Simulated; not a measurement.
# CH₃Ga (triplet): correlated methods under varied settings

What do other methods and options give for CH₃Ga (triplet) at this geometry, and how long do they take?

Computed with an electronic-structure code, Gaussian basis. Level: the settings change from run to run.

20 further runs of the same task are left out: 2 for a known fault of the program, 7 that didn't finish, 11 set aside as unsound or not needed. Runs told in other sessions of the task aren't counted.

### Step 1. The system

The geometry is a PBE0/def2-TZVP stationary point (not a proven minimum). No spin-orbit coupling is included. The filled d shell of Ga may be among the frozen orbitals whatever the setting's name suggests.

5 atoms, charge 0, spin multiplicity 3.

Atoms are counted from 1 here; the program's logs count them from 0.

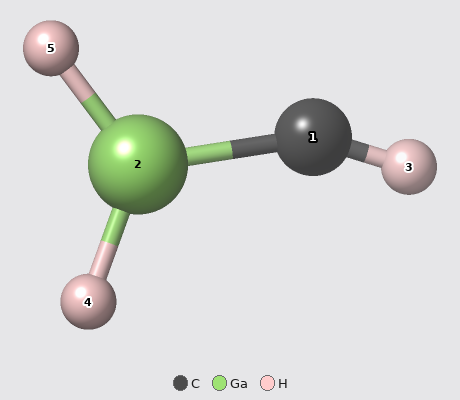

The geometry (carbon dark grey, gallium green, hydrogen pink); atoms are numbered from 1 in the order of the file.

### Step 2. HF (UHF)/6-31G

in.yaml

```yaml
crystal:
  periodic: [false, false, false]
  atoms:
    - {symbol: C, position_ang: [0.000000, -0.088918, 1.623428]}
    - {symbol: Ga, position_ang: [0.000000, 0.009148, -0.287682]}
    - {symbol: H, position_ang: [0.000000, 0.334283, 2.622499]}
    - {symbol: H, position_ang: [0.000000, 1.420032, -0.970828]}
    - {symbol: H, position_ang: [0.000000, -1.327540, -1.096565]}
basis:
  gaussian: {orbitals: 6-31G}
magnetization: {spin_polarized: true, initial_magnetization: 2}
hamiltonian: {xc: hf}
output: {orbitals: {seedname: orbitals}}
```

Command:

```bash
$ dft run in.yaml --threads 1 --pin off --events-out ev --progress --plain --max-ram 2393MiB
```

Output:

```text
Functional definition: HF
  name "HF"
  cite "Fock, Z. Phys. 61, 126 (1930) doi:10.1007/BF01340294"
  parent pbe
  exchange = exact_x
  correlation = 0
475 factors; integrals over basis functions are off by at most 6.2e-4 eV
mean field evaluation 1: about -53398.8709 eV, gradient 9.9e0 eV
mean field evaluation 2: about -53398.8966 eV, gradient 9.9e0 eV
mean field evaluation 4: about -53399.8857 eV, gradient 2.0e0 eV
mean field evaluation 8: about -53399.9322 eV, gradient 1.1e-1 eV
mean field -53399.93256027 eV, -1962.4113258157 hartree, gradient 1.3e-5 eV, S^2 2.022943; 0 other end points of the search recorded, 0 dependent functions left out
reference -53399.93256027 eV, -1962.4113258157 hartree; 21, 19 occupied and 23, 25 virtual orbitals, 475 factors
Total energy: -53399.93256027 eV, -1962.4113258157 hartree
```

Wall time 0.36 s (1 thread of Intel Xeon 6975P-C, shared host).

From the report: ⟨S²⟩ of the determinant 2.023 (pure triplet: 2.00).

### Step 3. CCSD(T)/cc-pVDZ

in.yaml, as its differences from that of step 2:

```diff
@@ -9,5 +9,5 @@
 basis:
-  gaussian: {orbitals: 6-31G}
+  gaussian: {orbitals: cc-pVDZ}
 magnetization: {spin_polarized: true, initial_magnetization: 2}
-hamiltonian: {xc: hf}
-output: {orbitals: {seedname: orbitals}}
+hamiltonian: {xc: {name: r2SCAN}}
+correlation: {method: ccsd_t, electrons: outside_noble_gas}
```

The command is unchanged.

Output:

```text
Functional definition: r2SCAN
  name "r2SCAN"
  cite "Furness, Kaplan, Ning, Perdew & Sun, J. Phys. Chem. Lett. 11, 8208 (2020) doi:10.1021/acs.jpclett.0c02405"
  cite "Furness, Kaplan, Ning, Perdew & Sun, J. Phys. Chem. Lett. 11, 9248 (2020) doi:10.1021/acs.jpclett.0c03077"
  parent r2scan
  parameter k0 = 0.174
  parameter k1 = 0.065
  parameter a1 = 4.9479
  exchange = r2scan_x(k0 = k0, k1 = k1, a1 = a1)
  correlation = r2scan_c
585 factors; integrals over basis functions are off by at most 7.7e-4 eV
mean field evaluation 1: about -53455.6113 eV, gradient 2.0e1 eV
mean field evaluation 2: about -53455.6069 eV, gradient 2.0e1 eV
mean field evaluation 4: about -53457.7648 eV, gradient 3.8e0 eV
mean field evaluation 8: about -53457.8990 eV, gradient 7.9e-2 eV
mean field evaluation 16: about -53457.8991 eV, gradient 4.3e-5 eV
mean field -53457.89905142 eV, -1964.5415550742 hartree, gradient 1.8e-6 eV, S^2 2.013959; 0 other end points of the search recorded, 0 dependent functions left out
15 core orbitals not correlated: weight in the atoms' cores, before any rotation towards them, 0.995 or more for the frozen orbitals, at most 0.005 for the correlated occupied ones
reference -53407.84771969 eV, -1962.7022025592 hartree; 6, 4 occupied and 35, 37 virtual orbitals, 585 factors
second order -4.30675585 eV of doubles, -0.23508397 eV of singles
cycle   1  -5.12930275 eV  change   -5.9e-1 eV  update   5.5e-2
cycle   2  -5.32587949 eV  change   -2.0e-1 eV  update   1.9e-2
cycle   3  -5.35748080 eV  change   -3.2e-2 eV  update   6.7e-3
cycle   4  -5.36027189 eV  change   -2.8e-3 eV  update   3.0e-3
cycle   5  -5.36066259 eV  change   -3.9e-4 eV  update   9.9e-4
cycle   6  -5.36079600 eV  change   -1.3e-4 eV  update   3.7e-4
cycle   7  -5.36082507 eV  change   -2.9e-5 eV  update   1.4e-4
cycle   8  -5.36084979 eV  change   -2.5e-5 eV  update   5.2e-5
cycle   9  -5.36084099 eV  change    8.8e-6 eV  update   2.0e-5
cycle  10  -5.36084082 eV  change    1.6e-7 eV  update   8.9e-6
perturbative correction -0.11350594 eV, -0.0041712664 hartree
Total energy: -53413.32206646 eV, -1962.9033810922 hartree
```

Run time: 2.4 s. Hardware: 1 thread of Intel Xeon 6975P-C, shared host.

From the report: ⟨S²⟩ of the determinant 2.014 (pure triplet: 2.00); correlation -5.4743 eV; T1 0.022; largest double amplitude 0.04. The orbitals are Kohn-Sham ones, so correlation energy and T1 don't compare with those on Hartree-Fock orbitals.

### Step 4. MP2 on ROHF/6-31G

in.yaml, as its differences from that of step 3:

```diff
@@ -9,5 +9,6 @@
 basis:
-  gaussian: {orbitals: cc-pVDZ}
-magnetization: {spin_polarized: true, initial_magnetization: 2}
-hamiltonian: {xc: {name: r2SCAN}}
-correlation: {method: ccsd_t, electrons: outside_noble_gas}
+  gaussian: {orbitals: 6-31G}
+magnetization: {spin_polarized: false, initial_magnetization: 2}
+correlation: {method: mp2, electrons: all}
+scf: {lower_state_search: off}
+output: {forces: true}
```

Same command.

Output:

```text
Functional definition: HF
  name "HF"
  cite "Fock, Z. Phys. 61, 126 (1930) doi:10.1007/BF01340294"
  parent pbe
  exchange = exact_x
  correlation = 0
these checks for a lower state are left out or cut short: starts, cluster_reference, orbital_swaps, neighbouring_geometries, increment
475 factors; integrals over basis functions are off by at most 6.2e-4 eV
mean field evaluation 1: about -53398.7642 eV, gradient 1.2e1 eV
mean field evaluation 2: about -53398.7902 eV, gradient 1.2e1 eV
mean field evaluation 4: about -53399.7485 eV, gradient 2.4e0 eV
mean field evaluation 8: about -53399.7687 eV, gradient 1.5e-1 eV
mean field -53399.76920297 eV, -1962.4053225455 hartree, gradient 1.1e-6 eV, S^2 2.000000; 0 other end points of the search recorded, 0 dependent functions left out
reference -53399.76920297 eV, -1962.4053225455 hartree; 21, 19 occupied and 23, 25 virtual orbitals, 475 factors
second order -8.45714723 eV of doubles, -0.08286799 eV of singles
the calculation of the forces begins
mean field evaluation 16: about -53399.7392 eV, gradient 3.0e-1 eV
Total energy: -53408.30921819 eV, -1962.7191623163 hartree
Atom 0 at     0.000000    -0.088918     1.623428 Å, force    -0.000000    -0.154927     0.319407 eV/Å
Atom 1 at     0.000000     0.009148    -0.287682 Å, force    -0.000000     0.084128    -0.178182 eV/Å
Atom 2 at     0.000000     0.334283     2.622499 Å, force     0.000000     0.077595     0.024371 eV/Å
Atom 3 at     0.000000     1.420032    -0.970828 Å, force     0.000000     0.103530    -0.090883 eV/Å
Atom 4 at     0.000000    -1.327540    -1.096565 Å, force     0.000000    -0.110326    -0.074713 eV/Å
Dipole moment:     0.000000     0.074031     0.064887 e Å
Checks for a lower state left out: starts, cluster_reference, orbital_swaps, neighbouring_geometries, increment
```

Run time: 0.72 s. Hardware: 1 thread of Intel Xeon 6975P-C, shared host.

### Step 5. BCCD on UHF/6-31G*

in.yaml, as its differences from that of step 4:

```diff
@@ -9,6 +9,6 @@
 basis:
-  gaussian: {orbitals: 6-31G}
-magnetization: {spin_polarized: false, initial_magnetization: 2}
-correlation: {method: mp2, electrons: all}
-scf: {lower_state_search: off}
+  gaussian: {orbitals: "6-31G*"}
+magnetization: {spin_polarized: true, initial_magnetization: 2}
+hamiltonian: {pseudopotentials: {relativity: scalar}}
+correlation: {method: bccd, electrons: outside_noble_gas}
 output: {forces: true}
```

The command is unchanged.

Output:

```text
Functional definition: HF
  name "HF"
  cite "Fock, Z. Phys. 61, 126 (1930) doi:10.1007/BF01340294"
  parent pbe
  exchange = exact_x
  correlation = 0
548 factors; integrals over basis functions are off by at most 6.6e-4 eV
mean field evaluation 1: about -53815.4158 eV, gradient 1.1e1 eV
mean field evaluation 2: about -53815.4438 eV, gradient 1.1e1 eV
mean field evaluation 4: about -53816.5138 eV, gradient 2.1e0 eV
mean field evaluation 8: about -53816.5532 eV, gradient 1.5e-1 eV
mean field evaluation 16: about -53816.3451 eV, gradient 3.6e0 eV
mean field -53816.55384487 eV, -1977.7218756285 hartree, gradient 2.9e-6 eV, S^2 2.023483; 0 other end points of the search recorded, 0 dependent functions left out
15 core orbitals not correlated: weight in the atoms' cores, before any rotation towards them, 0.995 or more for the frozen orbitals, at most 0.007 for the correlated occupied ones
reference -53816.55384487 eV, -1977.7218756285 hartree; 6, 4 occupied and 35, 37 virtual orbitals, 548 factors
second order -3.57797997 eV of doubles, -0.00000000 eV of singles
cycle   1  -4.17135379 eV  change   -5.9e-1 eV  update   6.1e-2
cycle   2  -4.40308097 eV  change   -2.3e-1 eV  update   2.6e-2
cycle   3  -4.41803571 eV  change   -1.5e-2 eV  update   1.0e-2
cycle   4  -4.41540651 eV  change    2.6e-3 eV  update   4.3e-3
cycle   5  -4.41535464 eV  change    5.2e-5 eV  update   1.9e-3
cycle   6  -4.41541837 eV  change   -6.4e-5 eV  update   5.9e-4
cycle   7  -4.41533723 eV  change    8.1e-5 eV  update   2.6e-4
cycle   8  -4.41533775 eV  change   -5.3e-7 eV  update   9.8e-5
cycle   9  -4.41529160 eV  change    4.6e-5 eV  update   3.4e-5
cycle  10  -4.41529187 eV  change   -2.7e-7 eV  update   1.5e-5
cycle  11  -4.41529226 eV  change   -3.8e-7 eV  update   5.9e-6
cycle  12  -4.41529349 eV  change   -1.2e-6 eV  update   2.4e-6
the calculation of the forces begins
Total energy: -53820.96913836 eV, -1977.8841346717 hartree
Relativity: scalar
Atom 0 at     0.000000    -0.088918     1.623428 Å, force    -0.000000    -0.113073     0.180891 eV/Å
Atom 1 at     0.000000     0.009148    -0.287682 Å, force    -0.000000     0.043452    -0.001362 eV/Å
Atom 2 at     0.000000     0.334283     2.622499 Å, force     0.000000     0.071962     0.093249 eV/Å
Atom 3 at     0.000000     1.420032    -0.970828 Å, force     0.000000     0.249377    -0.127611 eV/Å
Atom 4 at     0.000000    -1.327540    -1.096565 Å, force     0.000000    -0.251718    -0.145167 eV/Å
Dipole moment:     0.000000     0.074613     0.059208 e Å
```

Run time: 2.8 s. Hardware: 1 thread of Intel Xeon 6975P-C, shared host.

From the report: ⟨S²⟩ of the determinant 2.023 (pure triplet: 2.00); correlation -4.4153 eV; largest double amplitude 0.05.

### Step 6. CCSD(T) on ROHF/6-31G*

in.yaml, as its differences from that of step 5:

```diff
@@ -10,5 +10,3 @@
   gaussian: {orbitals: "6-31G*"}
-magnetization: {spin_polarized: true, initial_magnetization: 2}
-hamiltonian: {pseudopotentials: {relativity: scalar}}
-correlation: {method: bccd, electrons: outside_noble_gas}
-output: {forces: true}
+magnetization: {spin_polarized: false, initial_magnetization: 2}
+correlation: {method: ccsd_t, electrons: valence}
```

Same command.

Output:

```text
Functional definition: HF
  name "HF"
  cite "Fock, Z. Phys. 61, 126 (1930) doi:10.1007/BF01340294"
  parent pbe
  exchange = exact_x
  correlation = 0
549 factors; integrals over basis functions are off by at most 6.6e-4 eV
mean field evaluation 1: about -53400.2219 eV, gradient 1.3e1 eV
mean field evaluation 2: about -53400.2473 eV, gradient 1.3e1 eV
mean field evaluation 4: about -53401.2532 eV, gradient 2.8e0 eV
mean field evaluation 8: about -53401.2760 eV, gradient 2.1e-1 eV
mean field evaluation 16: about -53401.1409 eV, gradient 4.7e0 eV
mean field -53401.27710628 eV, -1962.4607369701 hartree, gradient 5.0e-6 eV, S^2 2.000000; 0 other end points of the search recorded, 0 dependent functions left out
mean field evaluation 32: about -53401.4744 eV, gradient 6.7e-4 eV
10 core orbitals not correlated: weight in the atoms' cores, before any rotation towards them, 1.000 or more for the frozen orbitals, at most 0.000 for the correlated occupied ones
reference -53401.27710628 eV, -1962.4607369701 hartree; 11, 9 occupied and 35, 37 virtual orbitals, 549 factors
second order -8.85417016 eV of doubles, -0.10736258 eV of singles
cycle   1  -8.79446555 eV  change    1.7e-1 eV  update   8.7e-2
cycle   2  -9.18975323 eV  change   -4.0e-1 eV  update   3.1e-2
cycle   3  -9.26631172 eV  change   -7.7e-2 eV  update   1.6e-2
cycle   4  -9.25934839 eV  change    7.0e-3 eV  update   5.3e-3
cycle   5  -9.26232090 eV  change   -3.0e-3 eV  update   2.4e-3
cycle   6  -9.26294302 eV  change   -6.2e-4 eV  update   1.1e-3
cycle   7  -9.26258384 eV  change    3.6e-4 eV  update   3.8e-4
cycle   8  -9.26272981 eV  change   -1.5e-4 eV  update   1.5e-4
cycle   9  -9.26275104 eV  change   -2.1e-5 eV  update   5.7e-5
cycle  10  -9.26269800 eV  change    5.3e-5 eV  update   2.2e-5
cycle  11  -9.26271560 eV  change   -1.8e-5 eV  update   9.2e-6
perturbative correction -0.20631380 eV, -0.0075818922 hartree
Total energy: -53410.74613567 eV, -1962.8087173820 hartree
```

Run time: 1.9 s. Hardware: 1 thread of Intel Xeon 6975P-C, shared host.

From the report: correlation -9.4690 eV; T1 0.019; largest double amplitude 0.05.

### Step 7. CCSD on ROHF/cc-pVDZ

in.yaml, as its differences from that of step 6:

```diff
@@ -9,4 +9,6 @@
 basis:
-  gaussian: {orbitals: "6-31G*"}
+  gaussian: {orbitals: cc-pVDZ}
 magnetization: {spin_polarized: false, initial_magnetization: 2}
-correlation: {method: ccsd_t, electrons: valence}
+correlation: {method: ccsd, electrons: outside_noble_gas}
+scf: {lower_state_search: full}
+output: {forces: true}
```

Launched as before.

Output:

```text
Functional definition: HF
  name "HF"
  cite "Fock, Z. Phys. 61, 126 (1930) doi:10.1007/BF01340294"
  parent pbe
  exchange = exact_x
  correlation = 0
585 factors; integrals over basis functions are off by at most 7.7e-4 eV
mean field evaluation 1: about -53407.1456 eV, gradient 1.2e1 eV
mean field evaluation 2: about -53407.1644 eV, gradient 1.2e1 eV
mean field evaluation 4: about -53408.2360 eV, gradient 1.8e0 eV
mean field evaluation 8: about -53408.2565 eV, gradient 2.1e-1 eV
mean field evaluation 16: about -53407.1466 eV, gradient 1.2e1 eV
mean field evaluation 32: about -53353.7637 eV, gradient 1.1e2 eV
mean field evaluation 64: about -53408.2575 eV, gradient 1.4e-3 eV
mean field evaluation 96: about -53408.2575 eV, gradient 1.0e-6 eV
mean field evaluation 128: about -53408.2575 eV, gradient 1.4e-3 eV
mean field -53408.25748369 eV, -1962.7172611086 hartree, gradient 2.6e-6 eV, S^2 2.000000; 6 other end points of the search recorded, 0 dependent functions left out
15 core orbitals not correlated: weight in the atoms' cores, before any rotation towards them, 0.996 or more for the frozen orbitals, at most 0.006 for the correlated occupied ones
reference -53408.25748369 eV, -1962.7172611086 hartree; 6, 4 occupied and 35, 37 virtual orbitals, 585 factors
second order -4.17798620 eV of doubles, -0.10292672 eV of singles
cycle   1  -4.98379555 eV  change   -7.0e-1 eV  update   6.0e-2
cycle   2  -5.22368625 eV  change   -2.4e-1 eV  update   2.2e-2
cycle   3  -5.23870923 eV  change   -1.5e-2 eV  update   7.9e-3
cycle   4  -5.23786259 eV  change    8.5e-4 eV  update   3.5e-3
cycle   5  -5.23813767 eV  change   -2.8e-4 eV  update   1.5e-3
cycle   6  -5.23833591 eV  change   -2.0e-4 eV  update   5.1e-4
cycle   7  -5.23842761 eV  change   -9.2e-5 eV  update   1.9e-4
cycle   8  -5.23845721 eV  change   -3.0e-5 eV  update   7.8e-5
cycle   9  -5.23843008 eV  change    2.7e-5 eV  update   3.0e-5
cycle  10  -5.23842996 eV  change    1.1e-7 eV  update   1.2e-5
cycle  11  -5.23843029 eV  change   -3.2e-7 eV  update   4.9e-6
cycle  12  -5.23843057 eV  change   -2.8e-7 eV  update   1.8e-6
the calculation of the forces begins
Total energy: -53413.49591426 eV, -1962.9097698813 hartree
Atom 0 at     0.000000    -0.088918     1.623428 Å, force    -0.000000    -0.238844     0.169413 eV/Å
Atom 1 at     0.000000     0.009148    -0.287682 Å, force     0.000000     0.041706    -0.399119 eV/Å
Atom 2 at     0.000000     0.334283     2.622499 Å, force     0.000000     0.200889     0.486248 eV/Å
Atom 3 at     0.000000     1.420032    -0.970828 Å, force     0.000000     0.201394    -0.119333 eV/Å
Atom 4 at     0.000000    -1.327540    -1.096565 Å, force    -0.000000    -0.205145    -0.137208 eV/Å
Dipole moment:    -0.000000     0.069022     0.060400 e Å
```

It took 3.2 s on 1 thread of Intel Xeon 6975P-C, shared host.

From the report: correlation -5.2384 eV; T1 0.021; largest double amplitude 0.04.

### Step 8. All runs side by side

Where basis and cores are those of an earlier UCCSDT(Q)/cc-pVDZ run (-53413.6315 eV), and the records show the same count of frozen orbitals and kind of state, the miss against it is given; a blank cell means that this couldn't be shown.

```csv
level,correlated,functions,energy (eV),from UCCSDT(Q) (meV),time
HF (UHF)/6-31G,,44,-53399.9326,,0.36 s
CCSD(T)/cc-pVDZ (on r2SCAN orbitals),outside noble gas,56,-53413.3221,309.5,2.4 s
MP2 on ROHF/6-31G,all,44,-53408.3092,,0.72 s
BCCD on UHF/6-31G* (relativity set),outside noble gas,56,-53820.9691,,2.8 s
CCSD(T) on ROHF/6-31G*,valence,56,-53410.7461,,1.9 s
CCSD on ROHF/cc-pVDZ,outside noble gas,56,-53413.4959,135.6,3.2 s
```

### Step 9. What came out

```
quantity                        value
    runs                            6
quickest       HF (UHF)/6-31G, 0.36 s
 slowest  CCSD on ROHF/cc-pVDZ, 3.2 s
```

In words: Total energies in different bases, with other cores or another treatment of relativity can't be set against each other. «valence» and «outside noble gas» are the program's key words; the logs give how many orbitals each freezes, and for Ga to Kr the 3d shell needn't follow the word's plain sense. CCSD on ROHF/cc-pVDZ took 9 times as long as HF (UHF)/6-31G; the jobs differ in more than the method. Among the correlated runs with a miss given, it spans +136 to +309 meV. Cores frozen from Kohn-Sham orbitals shift the total energy.
